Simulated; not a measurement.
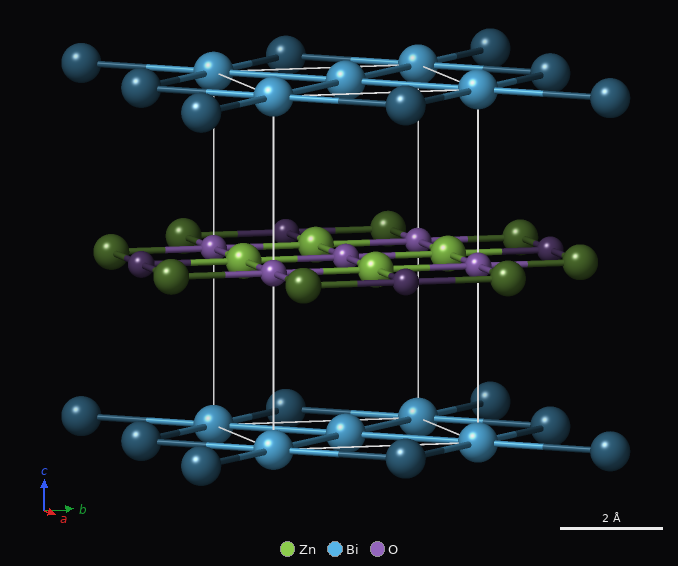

Ball-and-stick drawing of the structure, looking slightly off an axis. Thin lines show the simulation cell, with boundary atoms drawn in all their periodic places. Atoms of adjacent cells appear where they bond to atoms in the box, in fainter colours.

Here is the input:
```yaml
crystal:
  lattice:
    - [4.2101971256, 0.0, 0.0]
    - [0.0, 4.2101971256, 0.0]
    - [0.0, 0.0, 7.029660062]
  atoms:
    - { symbol: Zn, position: [0.0, 0.5, 0.5001740278] }
    - { symbol: Zn, position: [0.5, 0.0, 0.4998259722] }
    - { symbol: Bi, position: [0.5, 0.5, 0.0] }
    - { symbol: Bi, position: [0.0, 0.0, 0.0] }
    - { symbol: O, position: [0.5, 0.5, 0.5] }
    - { symbol: O, position: [0.0, 0.0, 0.5] }
basis:
  ecutwfc: 420
kpoints:
  mp_grid: { grid: [10, 10, 6] }
  band_path:
    path:
      - [[0.0, 0.0, 0.0], [0.0, 0.5, 0.0], [0.5, 0.5, 0.0], [0.0, 0.0, 0.0], [0.0, 0.0, 0.5], [0.0, 0.5, 0.5], [0.5, 0.5, 0.5], [0.0, 0.0, 0.5]]
      - [[0.0, 0.5, 0.0], [0.0, 0.5, 0.5]]
      - [[0.5, 0.5, 0.0], [0.5, 0.5, 0.5]]
    npoints: 14
hamiltonian:
  xc: pbe
scf:
  occupations: { method: gaussian, width: 0.1 }
  n_extra_bands: 15
output:
  forces: true
  stress: true
  eigenvalues: true
  populations: true
  dos: { projected: true, de: 0.02, nscf_kmesh: { grid: [12, 12, 8] } }
  bader: true
  write_density: true
  write_potential: true
  elf: true
  volumetric_format: npy
```
Run as:
```sh
dft run input.yaml --threads 1 --pin off --max-ram 2560MiB --backend cpu --events-out ev --progress --plain --runs-dir out
```

Run with an electronic-structure code, DFT PBE, scalar-relativistic, plane waves, PAW and these settings: 420 eV cutoff, Brillouin-zone sampling on a 10×10×6 mesh, Gaussian smearing of 0.1 eV, no spin polarisation.

How are the electrons shared out in a Bader analysis?

Answer. Zn +1.19 e; Bi +0.04 e; O -1.23 e.

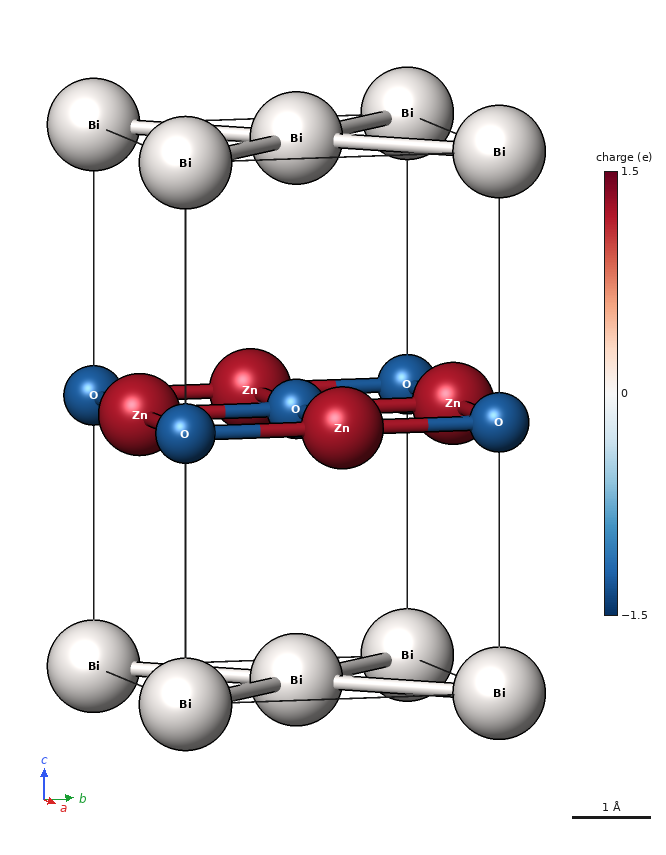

The atoms coloured by those charges.

The starting point was a structure type filled with these elements by a generator (whether the compound takes this form wasn't checked). Earlier steps of the study, as a rule a relaxation of our own, may have changed the cell and positions, so they can lie some per cent off the listed ones. It went into a calculation with the program.

Cost: the PBE single point behind this (6 atoms in its input) took 95 s on one thread of Intel Xeon at 2.6 GHz (Ice Lake), with a peak memory of 0.83 GiB. The host was shared with other jobs. The program was a development build.
